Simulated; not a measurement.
**Single-point calculation, with input and output: H₂O**

The run: single-point calculation of H₂O. Method and program: RKS PBE-D4/def2-TZVPP.

The geometry comes from this level: PBE0-D4/def2-TZVP.

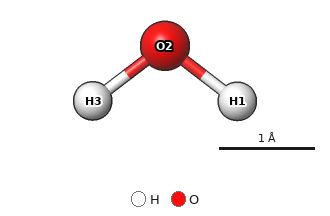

**Figure 1.** The structure as given in the input (ball-and-stick view, seen on its broad side; atoms are numbered from 1 in the order of the input).

### The input
```yaml
crystal:
  periodic: [false, false, false]
  atoms:
    - {symbol: H, position_ang: [-1.375454, 1.264624, 1.119455]}
    - {symbol: O, position_ang: [-1.164602, 1.388707, 0.191587]}
    - {symbol: H, position_ang: [-2.004563, 1.578961, -0.231575]}
basis:
  gaussian: {orbitals: def2-TZVPP}
hamiltonian: {xc: pbe, dispersion: d4}
```

Machine: 8 threads of Arm Neoverse V2, 23 GiB of memory available, shared host.

Command:
```bash
dft run in.yaml --threads 8 --pin off --events-out ev --progress --plain --max-ram 19148MiB
```

### The program's output
```
Functional definition: PBE
  name "PBE"
  cite "Perdew, Burke & Ernzerhof, Phys. Rev. Lett. 77, 3865 (1996) doi:10.1103/PhysRevLett.77.3865"
  parent pbe
  parameter kappa = 0.804
  parameter beta = 0.06672455060314922
  exchange = pbe_x(kappa = kappa, mu = beta*pi^2/3)
  correlation = pbe_c(beta = beta)
269 factors; their error is unknown
mean field evaluation 1: about -2072.9306 eV, gradient 5.9e1 eV
mean field evaluation 2: about -2055.2602 eV, gradient 1.1e2 eV
mean field evaluation 4: about -2078.4074 eV, gradient 7.8e-1 eV
mean field evaluation 8: about -2078.4075 eV, gradient 1.8e-1 eV
mean field -2078.40757246 eV, -76.3800694926 hartree, gradient 4.4e-5 eV, S^2 0.000000; 0 other end points of the search recorded, 0 dependent functions left out
reference -2078.40759293 eV, -76.3800702449 hartree; 5, 5 occupied and 54, 54 virtual orbitals, 269 factors
Total energy: -2078.41291000 eV, -76.3802656437 hartree
```

### Key numbers

- outcome: converged
- total energy: −2078.4129 eV
- mean-field energy: −2078.4076 eV
- dispersion energy: −0.0053 eV
- SCF solution under orbital rotations: stable
- peak memory: 0.6 GiB

Cost: the PBE-D4/def2-TZVPP run behind this (3 atoms in its input) took 0.15 s on 8 threads of Arm Neoverse V2. The machine was shared with other jobs. The program was a development build.
